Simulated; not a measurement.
# Infrared lines of KBr

KBr (space group Pm3̄m, No. 221); a = 3.833 Å. Zone-centre modes computed with LDA from force constants that density-functional perturbation theory gave on 2 × 2 × 2 wavevectors (a plane-wave cutoff of 980 eV and 6 × 6 × 6 k-points). Each line is drawn with a width of 4 cm⁻¹, chosen for the plot; the lines are those of transverse modes, and the longitudinal ones of polar modes lie higher.

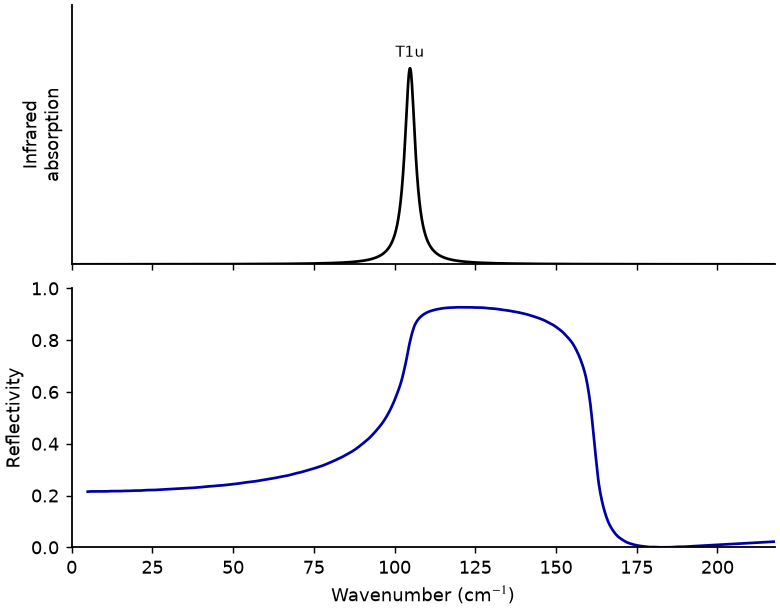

With two atoms in the primitive cell there are 3 optical modes. The two transverse ones lie at 104.8 cm⁻¹; the longitudinal one is lifted by its electric field. The vibrations raise the dielectric constant from 3.13 (electrons alone) to 7.45. By the Lyddane–Sachs–Teller relation the longitudinal partner of the single infrared mode then lies at 162 cm⁻¹. More than 80 % of the light is reflected from about 105 to 155 cm⁻¹: the reststrahlen band. The reflectivity treats each mode as an oscillator whose damping is assumed to be 2 % of its frequency.

KBr normally takes another structure (Fm3̄m).

Run time: 25 s on 4 threads of Arm Neoverse V2, shared host (DFPT phonons, LDA, KBr, 2 atoms, k-mesh 6×6×6, cutoff 979.6 eV, q-mesh 2×2×2).
